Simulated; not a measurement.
# 2 structures of Pd: ranking of polymorphs by energy in Python

Which structure of Pd is lowest? Wanted for 2 structures of Pd: a ranking of polymorphs by energy.

Program: an electronic-structure code through its Python package. Level of theory: DFT r2SCAN, plane waves, PAW. These are calculated values, not measurements.

**Measured values to compare with.**

From “Dislocation healing during hydrogen absorption and desorption in palladium”, 2022, arxiv:2204.14071, for a bulk crystal of Pd at 293.15 K: lattice constant a 3.8902 ± 0.0006 Å.

How close the calculation comes is told below.

## Step 1: The structure

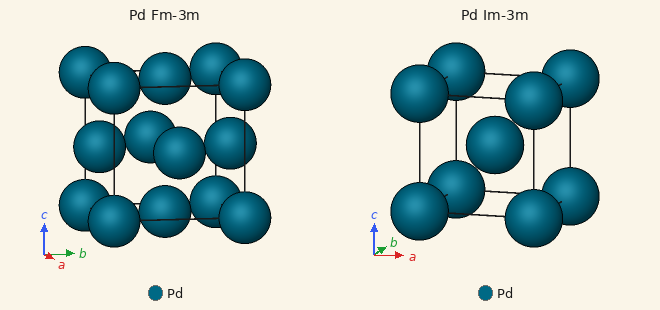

The starting structures, one conventional cell each, each at its own scale.

The script reads pd_fm_3m.cif:

```cif
data_Pd
_cell_length_a 2.752767
_cell_length_b 2.752767
_cell_length_c 2.752767
_cell_angle_alpha 60.00000
_cell_angle_beta 60.00000
_cell_angle_gamma 60.00000
_symmetry_space_group_name_H-M 'P 1'
_symmetry_Int_Tables_number 1
loop_
_symmetry_equiv_pos_as_xyz
'x, y, z'
loop_
_atom_site_label
_atom_site_type_symbol
_atom_site_fract_x
_atom_site_fract_y
_atom_site_fract_z
Pd1 Pd    0.000000    0.000000    0.000000
```

pd_im_3m.vasp, read by the script:

```text
Pd
1.0
  -1.57228100    1.57228100    1.57228100
   1.57228100   -1.57228100    1.57228100
   1.57228100    1.57228100   -1.57228100
Pd
1
Direct
   0.00000000    0.00000000    0.00000000
```

## Step 2: The code

Input file run_polymorphs.py:

```python
"""Which structure of Pd is lowest in energy, after relaxing cells and atoms."""

import warnings

import dft as az
from ase.io import read
import numpy as np
import spglib
from tabulate import tabulate

ECUT = 500
SCF_TOL = 1e-06
XC = "r2scan"
K_SPACING = 0.39
SMEARING = "gaussian"
SIGMA = 0.05


def solve(name, crystal):
    calc = (
        crystal.calculation()
        .basis(ECUT, xc_grid=3)
        .scf(tolerance=SCF_TOL, algorithm="direct_min")
        .functional(XC)
        .kpoints(spacing=K_SPACING)
        .occupations(SMEARING, width=SIGMA)
        .stress()
        .band_table()
    )
    calc = calc.relax(force_tolerance=0.03, max_steps=60, cell=True)
    return calc.run()


def space_group(outcome):
    sites = outcome.report["lattice"]["sites"]
    kinds = sorted({site["symbol"] for site in sites})
    cell = (outcome.lattice.cell_ang, [site["position_frac"] for site in sites], [kinds.index(site["symbol"]) for site in sites])
    return spglib.get_spacegroup(cell, symprec=0.01)


def pressure_gpa(outcome):
    return float(np.trace(outcome.report["stress_gpa"]) / 3)


def volume_per_atom(outcome):
    return abs(np.linalg.det(outcome.lattice.cell_ang)) / len(outcome.lattice.sites)

warnings.simplefilter("ignore", az.DeckWarning)

phases = {}
atoms = read("pd_fm_3m.cif")
fm_3m = az.Crystal.from_ase(atoms)
phases["Fm-3m"] = fm_3m
atoms = read("pd_im_3m.vasp", format="vasp")
im_3m = az.Crystal.from_ase(atoms)
phases["Im-3m"] = im_3m

done = {}
for name, crystal in phases.items():
    try:
        done[name] = solve(name, crystal)
    except az.NonConvergedError as error:
        print(name, "did not converge:", str(error)[:120])

energy = {name: o.report["energy_sigma0_ev"] / len(o.lattice.sites) for name, o in done.items()}
lowest = min(energy.values())
rows = [(name, len(o.lattice.sites), 1000 * (energy[name] - lowest), space_group(o), pressure_gpa(o), volume_per_atom(o)) for name, o in done.items()]
rows.sort(key=lambda row: row[2])
print(tabulate(rows, headers=["phase", "atoms", "dE (meV/atom)", "space group", "P (GPa)", "V (A^3/atom)"], floatfmt=".4f", tablefmt="rst"))
```

## Step 3: The input behind the calls

The engine receives this input (first run):

```yaml
crystal:
  lattice:
    - [2.752767, 0.0, 0.0]
    - [1.3763835000000002, 2.3839661526994775, 0.0]
    - [1.3763835000000002, 0.7946553842331594, 2.2476248435906734]
  atoms:
    - { symbol: Pd, position: [0.0, 0.0, 0.0] }
basis:
  ecutwfc: 500.0
  xc_grid: 3
kpoints:
  mp_grid:
    kspacing: 0.39
hamiltonian:
  xc: r2scan
scf:
  algorithm: direct_min
  convergence:
    dr2_threshold: 1.0e-06
  occupations:
    method: gaussian
    width: 0.05
relax:
  f_tol: 0.03
  max_steps: 60
  cell: {}
output:
  stress: true
  eigenvalues: true
```

## Step 4: Running it

On the command line:

```console
> python run_polymorphs.py
```

Standard output:

```text
=======  =======  ===============  =============  =========  ==============
phase      atoms    dE (meV/atom)  space group      P (GPa)    V (A^3/atom)
=======  =======  ===============  =============  =========  ==============
Fm-3m          1           0.0000  Fm-3m (225)       0.0157         14.9724
Im-3m          1          48.5765  Im-3m (229)      -0.0354         15.0591
=======  =======  ===============  =============  =========  ==============
```

Wall time 18 s (1 thread of Arm Neoverse V1, shared host); peak memory 0.41 GiB.

## Step 5: Inputs of later runs

The engine's inputs for the other runs:

Run 2, against run 1:

```diff
@@ -3,3 +3,3 @@
-    - [2.752767, 0.0, 0.0]
-    - [1.3763835000000002, 2.3839661526994775, 0.0]
-    - [1.3763835000000002, 0.7946553842331594, 2.2476248435906734]
+    - [-1.572281, 1.572281, 1.572281]
+    - [1.572281, -1.572281, 1.572281]
+    - [1.572281, 1.572281, -1.572281]
```

## Step 6: What each run gave

The 2 runs, in the order started:

```csv
run,space group at the end,energy from run 1 (meV/atom),final volume (Å³/atom),pressure (GPa),SCF cycles in all,CPU time (s)
1,Fm-3m,0.00,14.97,0.02,15,8.3
2,Im-3m,48.58,15.06,-0.04,18,8.1
```

Energies are extrapolated to zero smearing width, as in the script. 

## Step 7: How the relaxation of run 1 went

The steps of the relaxation:

| step | E - E(step 1) (eV/cell) | largest force component (eV/Å) | pressure (GPa) | volume (Å³) |
| --- | --- | --- | --- | --- |
| 1 | 0.0000 | 0.0000 | 2.89 | 14.75 |
| 2 | -0.0003 | 0.0000 | -1.92 | 15.13 |
| 3 | -0.0016 | 0.0000 | -0.06 | 14.98 |
| 4 | -0.0016 | 0.0000 | 0.00 | 14.97 |
| 5 | -0.0020 | 0.0000 | 0.02 | 14.97 |

Step 1 is the start. Step 5 repeats the geometry before it on a plane-wave basis chosen anew for that cell, so its energy need not be comparable with the rows above.

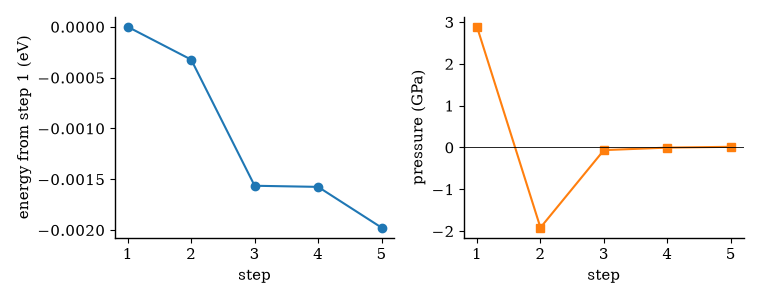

Energy and pressure along the relaxation.

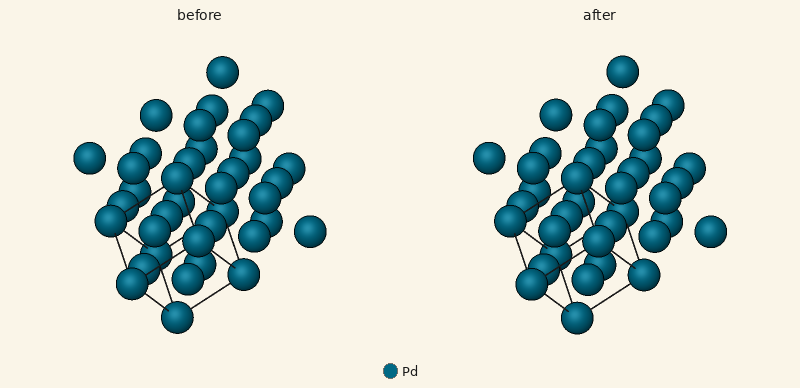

The structure before (left) and after (right) the relaxation, drawn at the same scale. The change is too small to see at this scale.

Lengths and angles in the start's conventional setting:

|  | before | after | change |
| --- | --- | --- | --- |
| a (Å) | 3.893 | 3.912 | +0.5 % |
| b (Å) | 3.893 | 3.912 | +0.5 % |
| c (Å) | 3.893 | 3.912 | +0.5 % |
| volume (Å³/atom) | 14.75 | 14.97 | +1.5 % |
| shortest distance (Å) | 2.753 | 2.767 | +0.5 % |
| space group (0.01 Å) | Fm-3m | Fm-3m | same |

Forces and stress were held to the start's 48 operations: a distortion of lower symmetry was not tested.

## Step 8: Path of the relaxation of run 2

Step by step:

```
step  energy from step 1 (eV/cell)  largest force component (eV/Å)  pressure (GPa)  volume (Å³)
   1                        0.0000                          0.0000           -5.32        15.55
   2                       -0.0039                          0.0000            5.18        14.67
   3                       -0.0092                          0.0000           -0.34        15.09
   4                       -0.0093                          0.0000            0.00        15.06
   5                       -0.0085                          0.0000           -0.04        15.06
```

Step 1 is the start. Step 5 repeats the geometry before it on a plane-wave basis chosen anew for that cell, so its energy need not be comparable with the rows above.

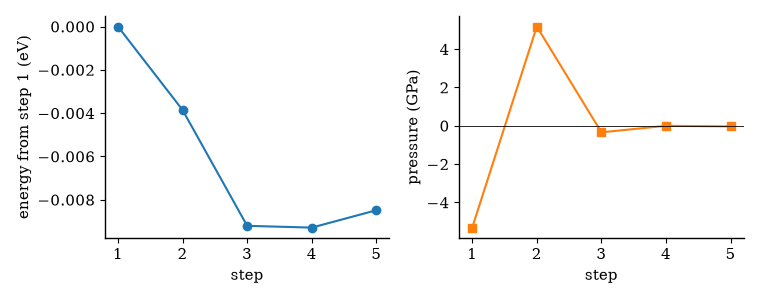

Energy and pressure along the relaxation.

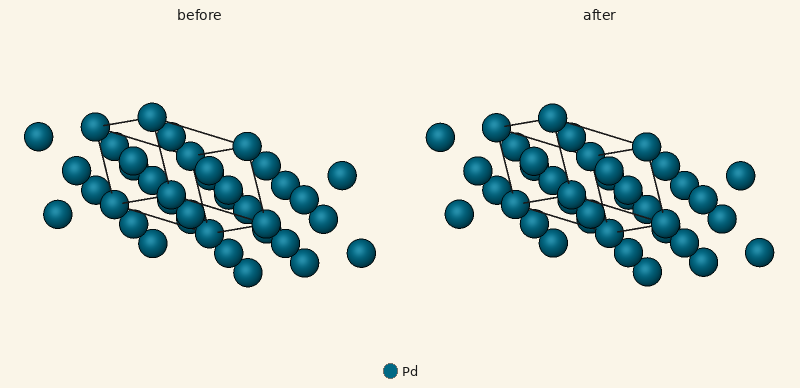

The structure before (left) and after (right) the relaxation, drawn at the same scale. The change is too small to see at this scale.

Lengths and angles in the start's conventional setting:

|  | before | after | change |
| --- | --- | --- | --- |
| a (Å) | 3.145 | 3.111 | -1.1 % |
| b (Å) | 3.145 | 3.111 | -1.1 % |
| c (Å) | 3.145 | 3.111 | -1.1 % |
| volume (Å³/atom) | 15.55 | 15.06 | -3.1 % |
| shortest distance (Å) | 2.723 | 2.694 | -1.1 % |
| space group (0.01 Å) | Im-3m | Im-3m | same |

Forces and stress were held to the start's 48 operations: a distortion of lower symmetry was not tested.

## Step 9: What came out

```
                                                  quantity                                                                      value
                                             runs compared                                                                          2
                                                    lowest                                                              run 1 (Fm-3m)
                                          next above it by                                                              48.6 meV/atom
                          moves of the relaxation of run 1                                                                          3
energy gained in run 1 (ahead of the last change of basis)                                                               1.6 meV/atom
                     last largest force component of run 1                                                                0.0000 eV/Å
                        relaxed conventional cell of run 1  a = 3.912 Å, b = 3.912 Å, c = 3.912 Å, α = 90.00°, β = 90.00°, γ = 90.00°
                           space group at the end of run 1                                                                      Fm-3m
                          moves of the relaxation of run 2                                                                          3
energy gained in run 2 (ahead of the last change of basis)                                                               9.3 meV/atom
                     last largest force component of run 2                                                                0.0000 eV/Å
                        relaxed conventional cell of run 2  a = 3.111 Å, b = 3.111 Å, c = 3.111 Å, α = 90.00°, β = 90.00°, γ = 90.00°
                           space group at the end of run 2                                                                      Im-3m
```

By space group at the end of each run: Fm-3m (+0 meV an atom, 15.0 Å³) and Im-3m (+49 meV an atom, 15.1 Å³). A measured lattice constant a of Pd is 3.8902 Å (293.15 K; quoted in “Dislocation healing during hydrogen absorption and desorption in palladium”, 2022, arxiv:2204.14071); the calculated 3.912 Å misses it by +0.6 %. That is the cell relaxed with r2SCAN, without thermal expansion or zero-point motion. In run 1, the volume grew by 1.5 % over 3 moves, and the space group stayed Fm-3m. In run 2, the volume shrank by 3.1 % over 3 moves, and the space group stayed Im-3m. Caveats:
- The program warned that this SCF threshold is loose for forces or stresses.
- Pressure is positive in compression.
- The ranking holds among these structures alone, at zero temperature; the ground state may be another structure. Differences under about 40 meV an atom lie within the error of mesh and functional.
